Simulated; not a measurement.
# Infrared lines of CuRhO₂

CuRhO₂ (space group R3̄m, No. 166), a = 3.044 Å and c = 16.719 Å. Zone-centre modes computed with LDA by linear response, at the computed lattice constants. Each line is drawn with a width of 6 cm⁻¹, chosen for the plot; the lines are those of transverse modes, and the longitudinal ones of polar modes lie higher.

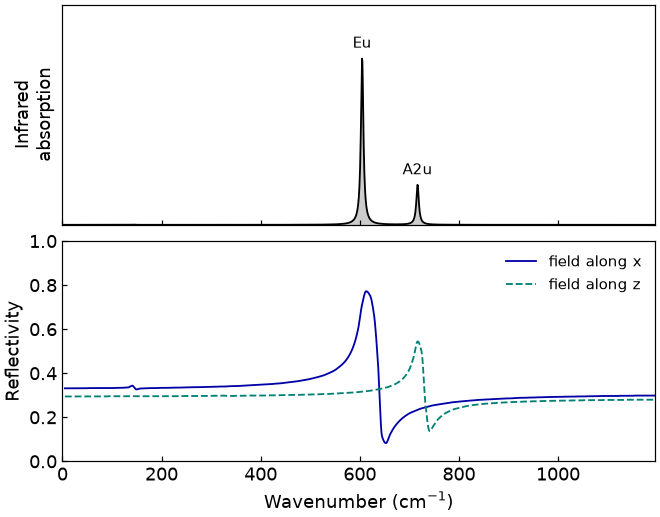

Of the 12 modes at the zone centre three are acoustic. The other 9 lie at six frequencies. In the infrared spectrum the Eu mode at 604.7 cm⁻¹ stands out. The reflectivity treats each mode as an oscillator whose damping is assumed to be 2 % of its frequency.

The run (DFPT phonons, LDA, CuRhO2, 4 atoms, k-mesh 12×12×12, cutoff 420 eV) took 3.5 min on 2 threads of AMD EPYC 9R45 (Zen 5), shared host.
